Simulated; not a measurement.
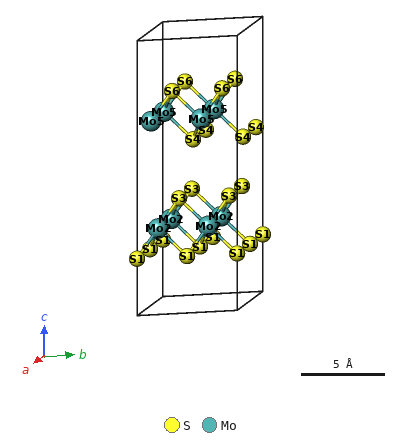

**Figure 1.** The input geometry (ball-and-stick view of the 2 × 2 repeat of the cell, with the vacuum cut short, seen slightly off an axis; atoms are numbered from 1 in the order of the input). An atom can appear more than once, as a periodic image.

Run report: MoS2, single-point calculation

MoS2 (slab, 6 atoms in the cell), computed with DFT PBE+D3(BJ), scalar-relativistic, plane waves, PAW, PAW set soft_1, no spin polarisation.

The structure derives from an entry of the Crystallography Open Database. Figures and captions count atoms from 1; the log counts them from 0 in places.

Input:
```yaml
crystal:
  lattice:
    - [3.1346592662, 0.0, 0.0]
    - [-1.5673296331, 2.7146945567, 0.0]
    - [0.0, 0.0, 23.9375765437]
  atoms:
    - { symbol: S, position: [0.0, 0.0, 0.187988955] }
    - { symbol: Mo, position: [0.6666666667, 0.3333333333, 0.2552219154] }
    - { symbol: S, position: [0.3333333333, 0.6666666667, 0.3224548758] }
    - { symbol: S, position: [1.1111111111, -0.1111111111, 0.4669974946] }
    - { symbol: Mo, position: [1.7777777778, 0.2222222222, 0.534230455] }
    - { symbol: S, position: [1.4444444444, 0.5555555556, 0.6014634154] }
basis:
  ecutwfc: 420
kpoints:
  mp_grid: { grid: [12, 12, 1] }
hamiltonian:
  xc: pbe
  pseudopotentials: { kind: paw, paw: { folder: soft_1 } }
  dispersion: d3bj
scf:
  occupations: { method: gaussian, width: 0.1 }
output:
  forces: true
  eigenvalues: true
  write_density: true
  write_potential: true
  elf: true
  volumetric_format: npy
efield:
  axis: 3
  dipole_correction: true
  ramp_width: 0.04
```

Launched with:
```bash
dft run input.yaml --threads 2 --pin off --max-ram 6144MiB --backend cpu --events-out ev --progress --plain --runs-dir out
```

What the program printed:
```
Engine: dft, x86_64-unknown-linux-gnu
Pseudopotentials: kind: paw
Pseudopotential: S, paw, valence charge 6, recommended cutoff 420 eV (normal), [file]
Pseudopotential: Mo, paw, valence charge 14, recommended cutoff 420 eV (normal), [file]
Functional definition: PBE
  parameter kappa = 0.804
  parameter beta = 0.06672455060314922
  exchange = pbe_x(kappa = kappa, mu = beta*pi^2/3)
  correlation = pbe_c(beta = beta)
Crystal: 6 atoms, lattice volume = 203.700 Å³
Basis set: ecut = 420 eV, 3957 PW (Γ), exchange–correlation on 48×48×324 points (8 copies of the dense FFT grid, shifted against one another)
Bands: 32, of which v1, the nominal top of the filled ones, is band 26 counted from 1 (25 counted from 0)
Symmetry: 2 space group operations
k-points: 43 of 144 (time reversal used)
Non-local potential: S, projectors of the file, l = 0: 2, l = 1: 2, l = 2: 1
Non-local potential: Mo, projectors of the file, l = 0: 3, l = 1: 2, l = 2: 2, l = 3: 1
PAW form: soft (Blöchl's): semilocal exchange-correlation on the pseudo side does not see the compensation charge
PAW one-centre angular grid: S, 110 points (default); XC on 64 Gauss nodes
PAW one-centre angular grid: Mo, 590 points (default); XC on 64 Gauss nodes
Initial density: superposition of atomic densities (neutral atoms: chi_scale 0, normalization atom)
Initial wavefunctions: pseudopotential atomic-orbital guess
Functional: x = pbe(κ = 0.804, μ = 0.2195149727645171), c = pbe(β = 0.06672455060314922)
SCF iter   1: F=—  HF=-13529.214716 eV  |F-HF|=—  |Δ(HF+E_count)|=         —  Δρ=6.59e-2  dr2=1.50e1  ethr=3.10e-3  p=0.000 e·Å  D=6.04e-8 V/Å  ΔV_dip=-0.00 eV  dr2_dipole=5.00e-9  V_vac-E_F(+/−)=5.44/5.44 eV  ⟨swp⟩=9.8  Hψ=8311  notcnv=0
efield: sawtooth ramp at fractional position 0.8747 (placed from the atoms, in the widest stretch of the axis that holds none; the zero of the levels goes with the place), width 0.0400; the density the first Hamiltonian is built on has a dipole p = 0.000 e·Å; the dipole correction subtracts the counter field D = 6.04e-8 V/Å, which shifts the + side's vacuum level by -0.00 eV against the − side's; the planar-averaged density in the ramp window peaks in size at 4.0e-7 e/Å³
preconditioner: auto → LDOS  [metal: Δε(μ)=0.019 eV  Ē_g=8.289 eV  σ=0.100 eV  W_gap=0.10  n_scr=16 (ndim 8)  ℏωp=15.6 eV  f_vac=0.443  D(μ)=3.41/eV (n_scr^D=12)  β→1.0]
SCF iter   2: F=—  HF=-13526.848659 eV  |F-HF|=—  |Δ(HF+E_count)|=    2.37e0  Δρ=3.72e-2  dr2=2.86e0  ethr=3.10e-3  p=-0.000 e·Å  D=-1.94e-4 V/Å  ΔV_dip=0.00 eV  dr2_dipole=9.36e-5  V_vac-E_F(+/−)=4.71/4.70 eV  ⟨swp⟩=3.6  Hψ=3972  notcnv=0  defer=49
SCF iter   3: F=—  HF=-13526.214365 eV  |F-HF|=—  |Δ(HF+E_count)|=   6.34e-1  Δρ=9.41e-3  dr2=2.35e-1  ethr=3.10e-3  p=0.001 e·Å  D=5.04e-4 V/Å  ΔV_dip=-0.01 eV  dr2_dipole=1.00e-4  V_vac-E_F(+/−)=5.21/5.22 eV  ⟨swp⟩=3.1  Hψ=3374  notcnv=0  defer=41
SCF iter   4: F=—  HF=-13526.149454 eV  |F-HF|=—  |Δ(HF+E_count)|=   6.49e-2  Δρ=1.47e-3  dr2=4.50e-3  ethr=4.53e-4  p=-0.000 e·Å  D=-1.42e-4 V/Å  ΔV_dip=0.00 eV  dr2_dipole=1.84e-5  V_vac-E_F(+/−)=5.11/5.11 eV  ⟨swp⟩=2.7  Hψ=2959  notcnv=0  defer=41
SCF iter   5: F=—  HF=-13526.150047 eV  |F-HF|=—  |Δ(HF+E_count)|=   5.94e-4  Δρ=2.66e-4  dr2=1.47e-4  ethr=8.66e-6  p=0.000 e·Å  D=1.59e-4 V/Å  ΔV_dip=-0.00 eV  dr2_dipole=4.66e-6  V_vac-E_F(+/−)=5.09/5.10 eV  ⟨swp⟩=2.1  Hψ=2275  notcnv=0  defer=41
SCF iter   6: F=—  HF=-13526.150104 eV  |F-HF|=—  |Δ(HF+E_count)|=   5.63e-5  Δρ=7.26e-5  dr2=9.63e-6  ethr=2.83e-7  p=-0.000 e·Å  D=-4.49e-5 V/Å  ΔV_dip=0.00 eV  dr2_dipole=1.63e-7  V_vac-E_F(+/−)=5.09/5.09 eV  ⟨swp⟩=2.8  Hψ=3030  notcnv=0  defer=41
SCF iter   7: F=—  HF=-13526.150033 eV  |F-HF|=—  |Δ(HF+E_count)|=   7.04e-5  Δρ=2.02e-5  dr2=1.14e-6  ethr=1.85e-8  p=0.000 e·Å  D=2.05e-5 V/Å  ΔV_dip=-0.00 eV  dr2_dipole=1.57e-8  V_vac-E_F(+/−)=5.09/5.09 eV  ⟨swp⟩=2.5  Hψ=2567  notcnv=0  defer=41
SCF iter   8: F=-13526.150033 eV  HF=-13526.150033 eV  |F-HF|=7.10e-8  |Δ(HF+E_count)|=   1.07e-8  Δρ=4.71e-6  dr2=4.13e-8  ethr=1.92e-10  p=0.000 e·Å  D=8.99e-7 V/Å  ΔV_dip=-0.00 eV  dr2_dipole=3.59e-12  V_vac-E_F(+/−)=5.09/5.09 eV  ⟨swp⟩=16.4  Hψ=14443  notcnv=0
SCF 1 converged in 8 iterations: F = -13526.150033 eV  dr2 = 4.13e-8
  greatest PAW one-centre occupation: 0.999 electrons in one spin orbital (limit 2), on the Mo atom at site 4 (counted from 0), in its partial waves of l = 0
WARN: The input density's exchange-correlation potential varies sharply where the density is thin. Do not read a vacuum level from v_tot or v_xc, or from such a field of the output density. On a cell that repeats whose density bears no net charge and no dipole along the vacuum's axis use v_es (v_loc + v_h of the components); under efield.dipole_correction with no amplitude use v_es + v_field, which holds any external_charges[].barrier, or the levels of the report's work_function block, which leave it out; under a non-zero efield.amplitude the vacuum is tilted and has no level; on a cell that repeats and bears such a dipole with no correction it is tilted too, and efield.dipole_correction with no amplitude gives each side of its ramp a level where efield: is served; in a cell that repeats whose density bears a net charge (total_charge, or a fill off its count) it is curved and has none; of a slab under crystal.periodic whose density bears no net charge use v_es, which has a level on each side, short of where the two are joined; of another it falls or rises all the way out and has none; of a slab beside external_charges read slab_vacuum_level instead, which it has where they leave it neutral. The grid or the basis barely resolves most such structure, and the values can differ between equally converged runs; as a rule a tighter scf.convergence.dr2_threshold does not remove it. Where the density itself ripples (under the LDA too) a higher basis.ecutwfc lessens it. The files hold the spikes' plane waves up to the density's cutoff. Files: v_tot and the like, and their columns of v_z.tsv (output.write_potential); v_xc and the like, and their columns of v_comp_z.tsv (output.write_potential_components); where files of the output density stand in their place, no point of their own thin density is over the threshold below, and this is of outcome.potential() and, of a run that writes arrays (npy), the arrays of these names. Measured: with its Gaussian average of σ = 0.25 Å subtracted twice, the exchange-correlation potential is over 0.1 eV at 485 of the grid points where the equally averaged density (valence and model cores) is under 1e-3 e/Å³, and 0.154 eV at the most among them, at an averaged density of 1.8e-8 e/Å³. See output.write_potential in the manual, Limitations
SCF converged after 8 iterations
Free energy (F): -13526.150033 eV
Harris-Foulkes:  -13526.150033 eV  (|F-HF|=7.10e-8)
Internal energy: -13526.132157 eV  (E = F + TS)
E sigma→0 (E₀):  -13526.141095 eV
Entropy (-TS):   -0.017876 eV (-2.979 meV/atom)
Fermi energy:    3.426415 eV
Dipole field:    D = 0.000003 V/Å  (p = 0.000004 e·Å, saw-weighted, corrected)
Work function:   Φ+ = 5.0941 eV   Φ− = 5.0942 eV
Levels:          The Fermi level and band energies are counted from a zero that moves with the ramp; work functions are not
--- Per-component energies (eV) ---
  E_band       = -709.448855
  E_kinetic    = 1267.430410
  E_local      = -31375.871995  (includes V_loc(G=0)·N_el)
  E_nonlocal   = 434.351049
  E_hartree    = 15045.951662
  E_xc         = -707.855303
  E_vxc        = -770.073154  (∫ρ·V_xc dr)
  E_paw        = -8857.326786  (= ΣΔE_a)
  E_vpaw       = -357.184580  (= ΣTr[D̂ρ^β])
  E_aug_tail   = 0.000090  (compensation charges beyond the density's cutoff)
  E_efield     = 0.000000  (sawtooth field / dipole correction)
  E_vefield    = 0.000000  (∫n·V_field dr)
  E_ewald      = 10669.348015
  E_disp       = -2.159300  (pairwise vdW)
  E_smearing   = -0.017876  (= −TS)
  E_closure    = 0.000000  (closes the sum)
  Σ components = -13526.150033   (vs F -13526.150033, Δ=0.00e0)
--- Forces (eV/Å), atoms counted from 1 ---
  atom   1  S     -0.00246708     0.00142437     0.02421046
  atom   2  Mo     0.00927756    -0.00535640     0.04682457
  atom   3  S      0.00916823    -0.00529328     0.05169648
  atom   4  S     -0.00916824     0.00529329    -0.05173140
  atom   5  Mo    -0.00927736     0.00535629    -0.04688390
  atom   6  S      0.00246739    -0.00142455    -0.02424605
  max |Σ_I F_I| component: 1.30e-4 eV/Å
--- Band table (eV; the first three rows and the last of 43) ---
  k-point 0: bands = ["-58.3353", "-58.3353", "-32.4155", "-32.4155", "-32.2657", "-32.2657", "-32.2655", "-32.2655", "-11.5703", "-11.5093", "-10.4700", "-10.3761", "-3.2106", "-2.9260", "-0.2664", "-0.2652", "-0.2639", "-0.2635", "-0.0310", "0.6449", "2.1205", "2.5853", "2.5870", "2.5883", "2.5886", "2.5891", "3.3829", "3.3905", "3.3978", "3.4047", "6.6484", "6.6677"]
  k-point 1: bands = ["-58.3323", "-58.3323", "-32.4098", "-32.4097", "-32.2948", "-32.2948", "-32.2723", "-32.2723", "-11.4567", "-11.3957", "-10.4267", "-10.3357", "-3.0645", "-2.7791", "-0.8780", "-0.7111", "-0.2010", "-0.1988", "0.4751", "0.9555", "1.8637", "1.9484", "2.2120", "2.2165", "2.2446", "2.5571", "3.5113", "3.6099", "3.7327", "3.7446", "6.2886", "6.3334"]
  k-point 2: bands = ["-58.3240", "-58.3240", "-32.3944", "-32.3943", "-32.3735", "-32.3735", "-32.2905", "-32.2905", "-11.1322", "-11.0714", "-10.3029", "-10.2205", "-2.6660", "-2.3817", "-1.5108", "-1.3349", "-0.0785", "-0.0751", "0.4463", "0.5008", "1.0105", "1.3727", "1.7520", "1.7587", "2.1438", "2.3998", "3.6377", "3.8434", "4.1247", "4.1381", "5.7660", "5.9474"]
  k-point 42: bands = ["-58.2900", "-58.2900", "-32.6886", "-32.6886", "-32.3638", "-32.3638", "-32.3292", "-32.3292", "-9.8941", "-9.8813", "-9.1159", "-9.1000", "-3.6417", "-3.6190", "-1.9747", "-1.9224", "-1.5724", "-1.4536", "-0.5264", "-0.5128", "0.5685", "0.5956", "1.1491", "1.2164", "1.9346", "1.9789", "4.7309", "4.7310", "5.3035", "5.3399", "6.7770", "6.8740"]
```

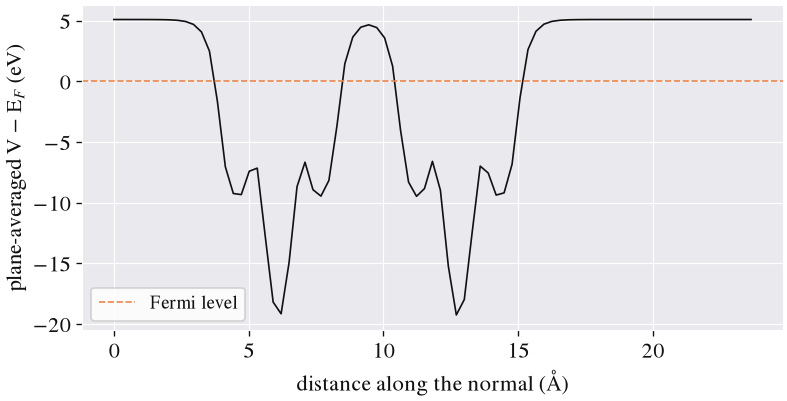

**Figure 2.** Plane average of the electrostatic potential energy of an electron across the cell, from the Fermi level. The vacuum level lies 5.09 eV above the Fermi level.

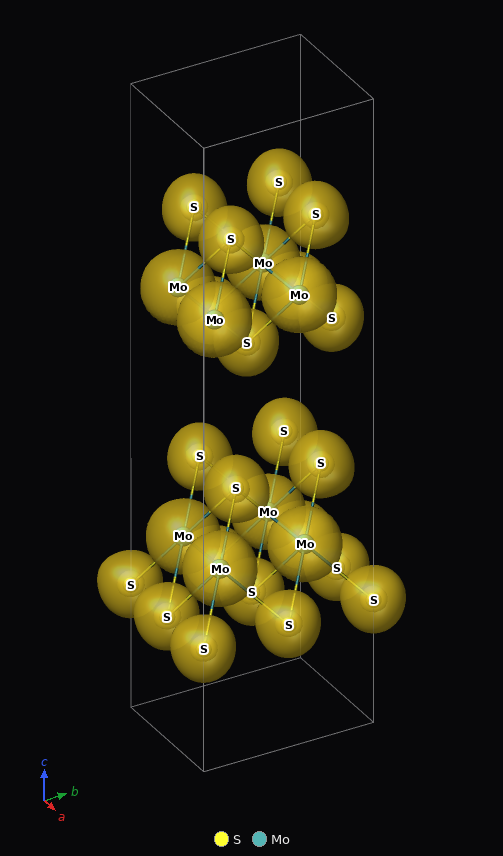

**Figure 3.** Isosurface of the valence electron density at 0.8 e/Å³ (yellow), seen slightly off an axis. Sticks mark near contacts. At this value the density breaks into separate islands; it holds about 55 % of the electrons treated as valence (semicore included). It is pinched off along the Mo–S (2.42 Å) contacts. On the grid the lowest density along these lines, outside the cores, is 0.56 e/Å³ (Mo–S, 2.42 Å). The fields are those of the smooth PAW valence density.

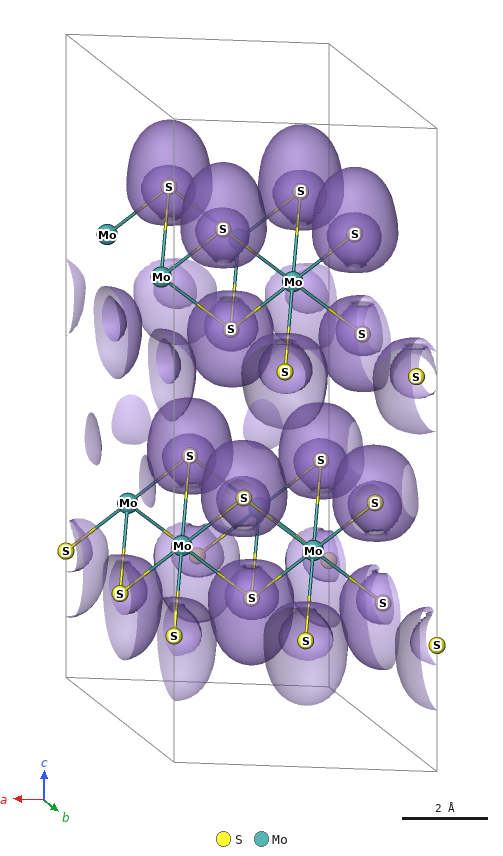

**Figure 4.** Isosurface of the electron localisation function at 0.75 (purple), seen at an oblique angle. Core shells and regions of very low density are left out. Sticks mark near contacts. Along the contacts the grid gives the following. Mo–S (2.42 Å): the ELF is about 0.40 at the midpoint.

Results in brief:

| quantity | value |
| --- | --- |
| outcome | converged |
| electrons treated | 52 |
| free energy | −13526.1500 eV |
| work function, top face | 5.09 eV |
| work function, bottom face | 5.09 eV |
| Fermi energy | 3.426 eV |
| gap on the k-point mesh | none (metallic) |
| work function (upper face) | 5.09 eV |
| largest force (length of the vector) | 0.053 eV/Å |
| hardware | 2 threads of AMD EPYC (Zen 5), 32 GiB of memory available, shared host |
| wall time | 4.6 s (CPU time 9.1 s) |
| peak memory | 0.6 GiB |

Notes:

The program warns: the exchange-correlation potential is rough where the density is thin.
